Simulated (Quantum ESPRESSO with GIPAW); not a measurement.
# CH₂O₃: ¹³C shift tensor and powder pattern

CH₂O₃ (space group Cmcm, No. 63). Shieldings were computed by the GIPAW method with PBEsol in Quantum ESPRESSO, after the atoms had been relaxed in the given cell. Shifts (zero: tetramethylsilane) follow from the shieldings by a line fitted to 6 measured values of other solids, which scatter about it by 0.8 ppm. The plot shows what the C site would give in a powder that doesn't spin, from the shielding tensor alone; couplings to other nuclei are left out, and 1.4 ppm of broadening is added.

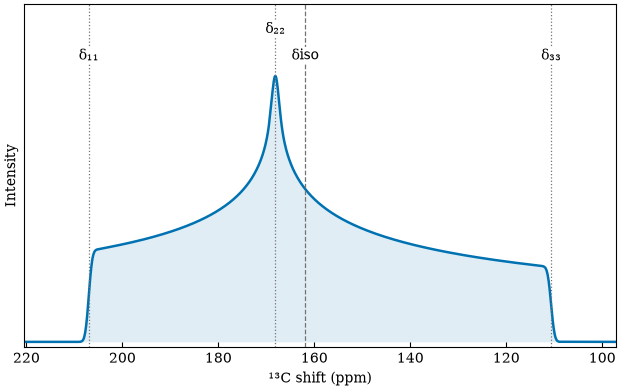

Each C atom has three O at 1.27 to 1.30 Å. The pattern's two ends give δ₁₁ = 207.0 ppm and δ₃₃ = 110.7 ppm, its peak δ₂₂ = 168.1 ppm. The span is 96.3 ppm and the skew 0.19. Fast spinning at the magic angle would gather all this into one line at the mean, 161.9 ppm. The most shielded direction (δ₃₃) stands at right angles to the plane of the three O neighbours. The run says nothing on whether this crystal structure is the stable one.

Measured cost of this study's runs, whether or not they are used above (PBEsol, H2CO3, 12 atoms, k-mesh 4×4×3, cutoff 55 Ry), all on 4 MPI ranks of Arm Neoverse N1, shared host:

| program | run | wall time |
| --- | --- | --- |
| Quantum ESPRESSO's pw.x | SCF | 99 s |
| Quantum ESPRESSO's gipaw.x | NMR shieldings | 7.4 min |

Each time is that of one step. Some steps read the files of earlier runs, which need not all be listed here.

[This study's Quantum ESPRESSO runs used a patched development version (8.0dev).]
